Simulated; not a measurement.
**Run report: Mo₃H, single-point calculation (part 1 of 2)**

The run: single-point calculation of Mo₃H (slab, 4 atoms in the cell). Method and program: DFT PBE, scalar-relativistic, plane waves, PAW, PAW set soft_1, spin-polarised.

The structure derives from an entry of the Crystallography Open Database. Figures and captions count atoms from 1; the log counts them from 0 in places.

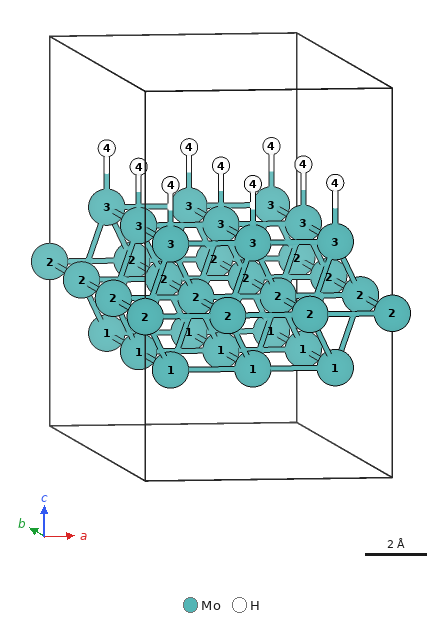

Fig. 1: The structure as given in the input (ball-and-stick view of the 3 × 3 repeat of the cell, with the vacuum cut short, seen slightly off an axis; atoms are numbered from 1 in the order of the input).

Input file:
```yaml
crystal:
  lattice:
    - [2.7370454666, 0.0, 0.0]
    - [-0.9123484889, 2.5805112132, 0.0]
    - [0.0, 0.0, 21.3082440588]
  atoms:
    - { symbol: Mo, position: [0.5, 0.5, 0.1877207708] }
    - { symbol: Mo, position: [0.0, 0.0, 0.2888166433] }
    - { symbol: Mo, position: [0.5, 0.5, 0.3899074948] }
    - { symbol: H, position: [0.5, 0.5, 0.4842371821], spin: 1.0 }
basis:
  ecutwfc: 420
kpoints:
  mp_grid: { grid: [10, 10, 1] }
hamiltonian:
  xc: pbe
  pseudopotentials: { kind: paw, paw: { folder: soft_1 } }
scf:
  occupations: { method: gaussian, width: 0.1 }
output:
  forces: true
  eigenvalues: true
  populations: true
  write_density: true
  write_potential: true
  elf: true
  volumetric_format: npy
magnetization:
  spin_polarized: true
efield:
  axis: 3
  dipole_correction: true
  ramp_width: 0.04
```

Command:
```bash
dft run input.yaml --threads 1 --pin off --max-ram 3072MiB --backend cpu --events-out ev --progress --plain --runs-dir out
```

The program's output:
```
Engine: dft, aarch64-unknown-linux-gnu
Pseudopotentials: kind: paw
Pseudopotential: Mo, paw, valence charge 14, recommended cutoff 420 eV (normal), [file]
Pseudopotential: H, paw, valence charge 1, recommended cutoff 420 eV (normal), [file]
Functional definition: PBE
  parameter kappa = 0.804
  parameter beta = 0.06672455060314922
  exchange = pbe_x(kappa = kappa, mu = beta*pi^2/3)
  correlation = pbe_c(beta = beta)
Crystal: 4 atoms, lattice volume = 150.500 Å³
Basis set: ecut = 420 eV, 2989 PW (Γ), exchange–correlation on 40×40×288 points (8 copies of the dense FFT grid, shifted against one another)
Bands: 27, of which v1, the nominal top of the filled ones, is band 22 counted from 1 (21 counted from 0)
Symmetry: 4 space group operations
k-points: 31 of 100
Non-local potential: Mo, projectors of the file, l = 0: 3, l = 1: 2, l = 2: 2, l = 3: 1
Non-local potential: H, projectors of the file, l = 0: 2, l = 1: 1
PAW form: soft (Blöchl's): semilocal exchange-correlation on the pseudo side does not see the compensation charge
PAW one-centre angular grid: Mo, 590 points (default); XC on 64 Gauss nodes
PAW one-centre angular grid: H, 110 points (default); XC on 64 Gauss nodes
Initial density: superposition of atomic densities (neutral atoms: chi_scale 0, normalization atom)
Starting moments: Σ|m| = 1 μB on 1 of 4 sites
Initial wavefunctions: pseudopotential atomic-orbital guess
Functional: x = pbe(κ = 0.804, μ = 0.2195149727645171), c = pbe(β = 0.06672455060314922)
SCF iter   1: F=—  HF=-14882.552552 eV  |F-HF|=—  |Δ(HF+E_count)|=         —  Δρ=3.10e-2 (↑3.02e-2 ↓3.10e-2)  dr2=1.44e1  dr2_m=8.51e-2  M=0.313 μB ∫|m|=0.551 μB  β_m=0.30  ethr=3.10e-3  p=-0.000 e·Å  D=-2.99e-8 V/Å  ΔV_dip=0.00 eV  dr2_dipole=2.81e0  V_vac-E_F(+/−)=6.30/6.30 eV  ⟨swp⟩=7.5  Hψ=8234  notcnv=0
efield: sawtooth ramp at fractional position 0.8160 (placed from the atoms, in the widest stretch of the axis that holds none; the zero of the levels goes with the place), width 0.0400; the density the first Hamiltonian is built on has a dipole p = -0.000 e·Å; the dipole correction subtracts the counter field D = -2.99e-8 V/Å, which shifts the + side's vacuum level by +0.00 eV against the − side's; the planar-averaged density in the ramp window peaks in size at 2.9e-7 e/Å³
preconditioner: auto → LDOS  [metal: Δε(μ)=0.020 eV  Ē_g=4.564 eV  σ=0.100 eV  W_gap=0.11  n_scr=14 (ndim 8)  ℏωp=13.2 eV  f_vac=0.554  D(μ)=2.67/eV (n_scr^D=12)]
spin=Collinear: LDOS preconditioning applied to the charge; magnetization (m = ρ↑ − ρ↓) channel mixes plain (no charge-response kernel on spin).
SCF iter   2: F=—  HF=-14881.168508 eV  |F-HF|=—  |Δ(HF+E_count)|=    1.38e0  Δρ=2.20e-2 (↑1.81e-2 ↓2.20e-2)  dr2=4.36e0  dr2_m=8.65e-2  M=0.206 μB ∫|m|=0.422 μB  β_m=0.30  ethr=3.10e-3  p=-0.025 e·Å  D=-3.06e-2 V/Å  ΔV_dip=0.65 eV  dr2_dipole=1.35e0  V_vac-E_F(+/−)=6.12/5.46 eV  ⟨swp⟩=3.8  Hψ=4090  notcnv=0  defer=49  κ⁻¹=1.0e0(r=1)
SCF iter   3: F=—  HF=-14880.775639 eV  |F-HF|=—  |Δ(HF+E_count)|=   3.93e-1  Δρ=1.39e-2 (↑8.46e-3 ↓1.39e-2)  dr2=1.13e0  dr2_m=5.78e-2  M=0.189 μB ∫|m|=0.358 μB  β_m=0.30  ethr=3.10e-3  p=-0.052 e·Å  D=-6.23e-2 V/Å  ΔV_dip=1.33 eV  dr2_dipole=2.18e-1  V_vac-E_F(+/−)=6.12/4.79 eV  ⟨swp⟩=3.0  Hψ=3092  notcnv=0  defer=47  κ⁻¹=4.1e-2(r=2)
SCF iter   4: F=—  HF=-14880.765129 eV  |F-HF|=—  |Δ(HF+E_count)|=   1.05e-2  Δρ=7.76e-3 (↑4.33e-3 ↓7.76e-3)  dr2=2.24e-1  dr2_m=3.38e-2  M=0.185 μB ∫|m|=0.330 μB  β_m=0.30  ethr=2.62e-3  p=-0.060 e·Å  D=-7.24e-2 V/Å  ΔV_dip=1.54 eV  dr2_dipole=9.14e-2  V_vac-E_F(+/−)=6.29/4.75 eV  ⟨swp⟩=2.1  Hψ=2384  notcnv=0  defer=46  κ⁻¹=4.2e-3(r=3)
SCF iter   5: F=—  HF=-14880.789205 eV  |F-HF|=—  |Δ(HF+E_count)|=   2.41e-2  Δρ=5.51e-3 (↑3.51e-3 ↓5.51e-3)  dr2=6.63e-2  dr2_m=2.21e-2  M=0.173 μB ∫|m|=0.299 μB  β_m=0.30  ethr=5.21e-4  p=-0.067 e·Å  D=-8.08e-2 V/Å  ΔV_dip=1.72 eV  dr2_dipole=2.51e-2  V_vac-E_F(+/−)=6.36/4.64 eV  ⟨swp⟩=1.9  Hψ=2058  notcnv=0  defer=46  κ⁻¹=3.6e-4(r=4)
SCF iter   6: F=—  HF=-14880.813097 eV  |F-HF|=—  |Δ(HF+E_count)|=   2.39e-2  Δρ=3.61e-3 (↑3.04e-3 ↓3.61e-3)  dr2=6.12e-3  dr2_m=1.46e-2  M=0.165 μB ∫|m|=0.277 μB  β_m=0.30  ethr=1.54e-4  p=-0.072 e·Å  D=-8.65e-2 V/Å  ΔV_dip=1.84 eV  dr2_dipole=1.97e-3  V_vac-E_F(+/−)=6.41/4.57 eV  ⟨swp⟩=2.0  Hψ=2089  notcnv=0  defer=47  κ⁻¹=4.2e-5(r=5)
SCF iter   7: F=—  HF=-14880.826285 eV  |F-HF|=—  |Δ(HF+E_count)|=   1.32e-2  Δρ=3.03e-3 (↑2.64e-3 ↓3.03e-3)  dr2=3.85e-3  dr2_m=1.07e-2  M=0.148 μB ∫|m|=0.250 μB  β_m=0.70  ethr=1.42e-5  p=-0.073 e·Å  D=-8.78e-2 V/Å  ΔV_dip=1.87 eV  dr2_dipole=1.63e-3  V_vac-E_F(+/−)=6.43/4.56 eV  ⟨swp⟩=2.5  Hψ=2351  notcnv=0  defer=44
Mixer restart at iter 7: flushing history
spin-set hold released at iteration 7 (site moments contracting): the magnetisation degrees of freedom join the quasi-Newton model from the next iteration; the mixer history was flushed
SCF iter   8: F=—  HF=-14880.845138 eV  |F-HF|=—  |Δ(HF+E_count)|=   1.89e-2  Δρ=2.40e-3 (↑1.60e-3 ↓2.40e-3)  dr2=1.35e-2  dr2_m=5.25e-3  M=0.106 μB ∫|m|=0.193 μB  β_m=0.65  ethr=8.96e-6  p=-0.074 e·Å  D=-8.84e-2 V/Å  ΔV_dip=1.88 eV  dr2_dipole=6.24e-3  V_vac-E_F(+/−)=6.44/4.56 eV  ⟨swp⟩=2.9  Hψ=2394  notcnv=0  defer=44
density mixer auto → msr1: a metal under ldos (density of states about μ 1.97 of a free-electron gas's, 14 screened modes)
SCF iter   9: F=—  HF=-14880.853870 eV  |F-HF|=—  |Δ(HF+E_count)|=   8.73e-3  Δρ=1.77e-3 (↑1.20e-3 ↓1.77e-3)  dr2=6.14e-3  dr2_m=2.97e-3  M=0.079 μB ∫|m|=0.151 μB  β_m=0.82  ethr=8.96e-6  p=-0.075 e·Å  D=-9.08e-2 V/Å  ΔV_dip=1.93 eV  dr2_dipole=2.65e-3  V_vac-E_F(+/−)=6.49/4.55 eV  ⟨swp⟩=2.6  Hψ=2295  notcnv=0  defer=44
SCF iter  10: F=—  HF=-14880.864471 eV  |F-HF|=—  |Δ(HF+E_count)|=   1.06e-2  Δρ=4.22e-4 (↑4.22e-4 ↓1.94e-4)  dr2=2.74e-3  dr2_m=7.89e-5  M=0.004 μB ∫|m|=0.032 μB  β_m=0.88  ethr=8.96e-6  p=-0.080 e·Å  D=-9.61e-2 V/Å  ΔV_dip=2.05 eV  dr2_dipole=1.22e-3  V_vac-E_F(+/−)=6.58/4.53 eV  ⟨swp⟩=3.1  Hψ=2711  notcnv=0  defer=44
SCF iter  11: F=—  HF=-14880.864581 eV  |F-HF|=—  |Δ(HF+E_count)|=   1.10e-4  Δρ=2.43e-4 (↑2.43e-4 ↓9.60e-5)  dr2=1.04e-3  dr2_m=2.03e-5  M=-0.000 μB ∫|m|=0.018 μB  β_m=0.94  ethr=6.37e-6  p=-0.079 e·Å  D=-9.52e-2 V/Å  ΔV_dip=2.03 eV  dr2_dipole=4.98e-4  V_vac-E_F(+/−)=6.57/4.54 eV  ⟨swp⟩=1.9  Hψ=2079  notcnv=0  defer=44
SCF iter  12: F=—  HF=-14880.864572 eV  |F-HF|=—  |Δ(HF+E_count)|=   8.97e-6  Δρ=7.99e-5 (↑7.99e-5 ↓6.74e-5)  dr2=9.36e-5  dr2_m=3.86e-6  M=-0.002 μB ∫|m|=0.008 μB  β_m=0.85  ethr=2.42e-6  p=-0.079 e·Å  D=-9.44e-2 V/Å  ΔV_dip=2.01 eV  dr2_dipole=2.41e-5  V_vac-E_F(+/−)=6.55/4.54 eV  ⟨swp⟩=2.1  Hψ=2092  notcnv=0  defer=44
SCF iter  13: F=—  HF=-14880.864569 eV  |F-HF|=—  |Δ(HF+E_count)|=   2.97e-6  Δρ=3.08e-5 (↑2.51e-5 ↓3.08e-5)  dr2=4.75e-6  dr2_m=7.62e-7  M=-0.002 μB ∫|m|=0.003 μB  β_m=0.80  ethr=2.18e-7  p=-0.078 e·Å  D=-9.41e-2 V/Å  ΔV_dip=2.01 eV  dr2_dipole=6.77e-8  V_vac-E_F(+/−)=6.55/4.54 eV  ⟨swp⟩=2.7  Hψ=2626  notcnv=0  defer=44
SCF iter  14: F=—  HF=-14880.864569 eV  |F-HF|=—  |Δ(HF+E_count)|=   5.73e-7  Δρ=1.55e-5 (↑1.55e-5 ↓1.37e-5)  dr2=8.07e-7  dr2_m=2.59e-7  M=-0.001 μB ∫|m|=0.002 μB  β_m=0.90  ethr=1.11e-8  p=-0.078 e·Å  D=-9.41e-2 V/Å  ΔV_dip=2.00 eV  dr2_dipole=3.78e-7  V_vac-E_F(+/−)=6.54/4.54 eV  ⟨swp⟩=3.0  Hψ=2944  notcnv=0  defer=44
SCF iter  15: F=—  HF=-14880.864570 eV  |F-HF|=—  |Δ(HF+E_count)|=   6.63e-7  Δρ=6.93e-6 (↑6.37e-6 ↓6.93e-6)  dr2=3.00e-7  dr2_m=3.46e-8  M=-0.000 μB ∫|m|=0.001 μB  β_m=0.85  ethr=1.88e-9  p=-0.078 e·Å  D=-9.41e-2 V/Å  ΔV_dip=2.01 eV  dr2_dipole=8.64e-8  V_vac-E_F(+/−)=6.54/4.54 eV  ⟨swp⟩=2.9  Hψ=3080  notcnv=0  defer=44
SCF iter  16: F=—  HF=-14880.864570 eV  |F-HF|=—  |Δ(HF+E_count)|=   6.39e-8  Δρ=2.84e-6 (↑1.93e-6 ↓2.84e-6)  dr2=4.07e-8  dr2_m=5.98e-9  M=-0.000 μB ∫|m|=0.000 μB  β_m=0.92  ethr=2.33e-10  p=-0.078 e·Å  D=-9.41e-2 V/Å  ΔV_dip=2.01 eV  dr2_dipole=1.70e-8  V_vac-E_F(+/−)=6.55/4.54 eV  ⟨swp⟩=14.5  Hψ=14172  notcnv=0
SCF iter  17: F=—  HF=-14880.864570 eV  |F-HF|=—  |Δ(HF+E_count)|=   2.67e-8  Δρ=8.92e-7 (↑8.07e-7 ↓8.92e-7)  dr2=7.77e-9  dr2_m=4.90e-10  M=-0.000 μB ∫|m|=0.000 μB  β_m=0.85  ethr=9.46e-11  p=-0.078 e·Å  D=-9.41e-2 V/Å  ΔV_dip=2.01 eV  dr2_dipole=3.32e-9  V_vac-E_F(+/−)=6.55/4.54 eV  ⟨swp⟩=9.9  Hψ=10524  notcnv=0
SCF iter  18: F=—  HF=-14880.864570 eV  |F-HF|=—  |Δ(HF+E_count)|=   3.27e-9  Δρ=4.69e-7 (↑3.05e-7 ↓4.69e-7)  dr2=1.40e-9  dr2_m=1.47e-10  M=-0.000 μB ∫|m|=0.000 μB  β_m=0.88  ethr=1.81e-11  p=-0.078 e·Å  D=-9.41e-2 V/Å  ΔV_dip=2.01 eV  dr2_dipole=4.83e-10  V_vac-E_F(+/−)=6.55/4.54 eV  ⟨swp⟩=8.5  Hψ=9696  notcnv=0
SCF iter  19: F=—  HF=-14880.864570 eV  |F-HF|=—  |Δ(HF+E_count)|=  8.24e-10  Δρ=2.22e-7 (↑1.91e-7 ↓2.22e-7)  dr2=1.18e-10  dr2_m=4.82e-11  M=-0.000 μB ∫|m|=0.000 μB  β_m=0.94  ethr=3.25e-12  p=-0.078 e·Å  D=-9.41e-2 V/Å  ΔV_dip=2.01 eV  dr2_dipole=1.85e-11  V_vac-E_F(+/−)=6.55/4.54 eV  ⟨swp⟩=7.8  Hψ=8565  notcnv=0
SCF iter  20: F=-14880.864570 eV  HF=-14880.864570 eV  |F-HF|=3.64e-12  |Δ(HF+E_count)|=  1.93e-10  Δρ=9.51e-8 (↑6.40e-8 ↓9.51e-8)  dr2=3.91e-11  dr2_m=5.23e-12  M=-0.000 μB ∫|m|=0.000 μB  ethr=1.00e-12  p=-0.078 e·Å  D=-9.41e-2 V/Å  ΔV_dip=2.01 eV  dr2_dipole=1.20e-11  V_vac-E_F(+/−)=6.55/4.54 eV  ⟨swp⟩=7.3  Hψ=8320  notcnv=0
SCF 1 converged in 20 iterations: F = -14880.864570 eV  dr2 = 3.91e-11
  greatest PAW one-centre occupation: 0.999 electrons in one spin orbital (limit 2), on the Mo atom at site 1 (counted from 0), in its partial waves of l = 0
```

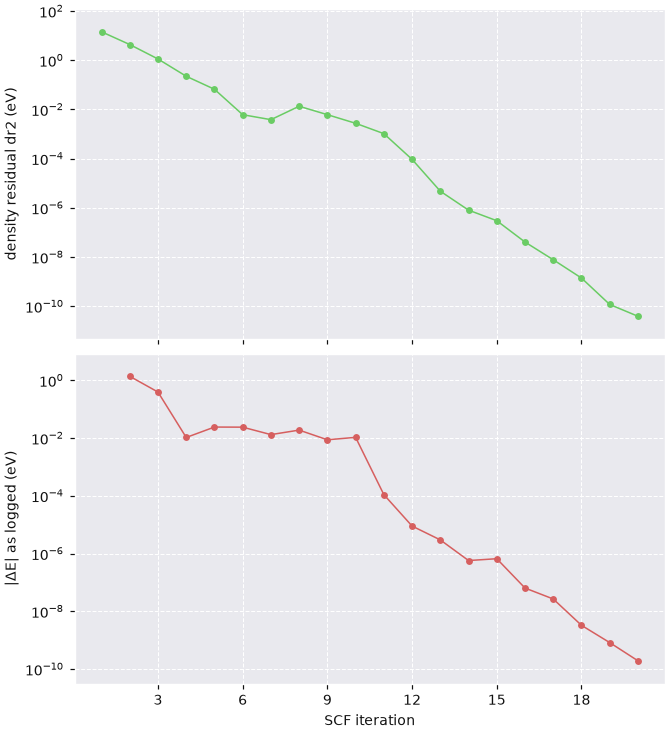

Fig. 2: Convergence of the self-consistent field: density residual dr2 and size of the energy change against the SCF iteration. The residual comes down, with one marked jump up, by a factor of about 4, at step 8.

The PBE single point behind this (4 atoms in its input) took 65 s of wall time on one thread of Arm Neoverse V1, with a peak memory of 0.46 GiB. The host was shared, and the program was a development build.
